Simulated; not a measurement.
System: EuZn2P2, space group P-3m1.

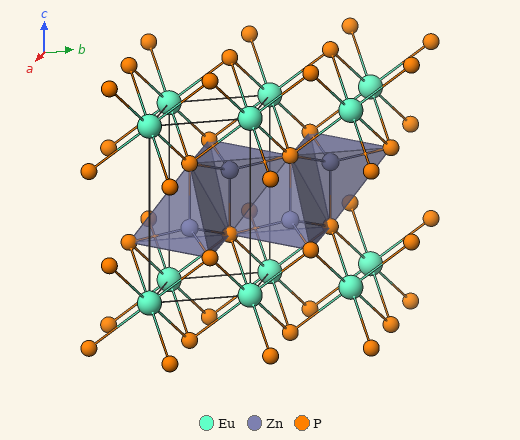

The structure (europium green, zinc blue, phosphorus orange). 1×2×1 cells are drawn. Some periodic images of atoms are drawn too.

It takes space group P-3m1 (No. 164, trigonal). Conventional cell: a = 4.064 Å, b = 4.064 Å, c = 6.911 Å, α = 90.00°, β = 90.00°, γ = 120.00°. Nearest to Eu lie 6 P at 3.00 Å. Nearest to Zn lie 4 P at 2.44 to 2.51 Å. Nearest to P lie 4 Zn at 2.44 to 2.51 Å and 3 Eu at 3.00 Å. Farther neighbours are not listed.

```
Eu Zn P
1.0
     4.06419    0.00000    0.00000
    -2.03209    3.51969    0.00000
     0.00000    0.00000    6.91073
Eu Zn P
1 2 2
Cartesian
  0.0000 0.0000 0.0000
  2.0321 1.1732 2.5289
  0.0000 2.3465 4.3818
  2.0321 1.1732 5.0432
  0.0000 2.3465 1.8675
```

Level of theory: PBEsol with U = 6 eV on Eu f; plane-wave spin-polarised DFT, collinear, default PAW files, self-consistent single point. Settings: cutoff 420 eV, 12×12×8 k-mesh, Fermi-Dirac occupations, smearing width 0.1 eV, initial order ferro +, supercell matrix ([1, 0, 0], [0, 1, 0], [0, 0, 1]), starting moments 7 0 0 0 0 μB. The run is spin-polarised. Functional: PBEsol with U = 6 eV on Eu f. The cell is a computed entry of a database, at its computed volume; whether it is the phase that this substance takes at low temperature was not checked, so the results belong to this structure alone. The 4f shell is half filled, so it carries no orbital moment to first order.

Q: What does the calculation give for the site moment?

By Hund's rule a half-filled 4f shell holds seven parallel spins, so Eu carries about 7 μB. The site moments add up to 6.79 μB, near the cell's 7.00 μB; the rest lies between the atoms. Symmetry leaves 3 kinds of site among the 5 atoms, and equivalent atoms carry values of equal size. Of the site moment by atom, the largest in size is 6.85 μB, on Eu1.

Site moment by atom:

```
atom  site moment (μB)
 Eu1              6.85
 Zn2              0.00
 Zn3              0.00
  P4             -0.03
  P5             -0.03
```

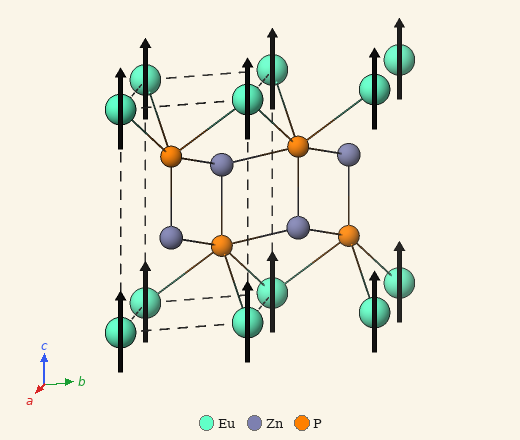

Site moment as arrows, the longest 6.85 μB. Up and down stand for the sign. Arrows give size and sign along the axis of quantisation, drawn up and down the page. Bonds to atoms that aren't drawn are left out. 1×2×1 cells are drawn.

Run time: 49 s on 4 threads of Arm Neoverse V1, shared host (SCF, PBEsol+U, spin-polarised, EuZn2P2, 5 atoms, k-mesh 12×12×8, cutoff 420 eV).

[Logs and program files are shortened in this print: banners, set-up blocks, solver, clock and traceback lines can be left out without a mark of their own.]

[Logs are printed without paths, hosts, clocks, repeated set-up lines and the standing remarks that a program may print on its own settings, such as how far it seeks lower states.]

[Hosts, paths, dates, database ids (printed as entryN), source tags and the programs' standing remarks are cut or masked in the printed files.]

[Where a cell is said to come from a database of computed structures, the database is the Materials Project.]
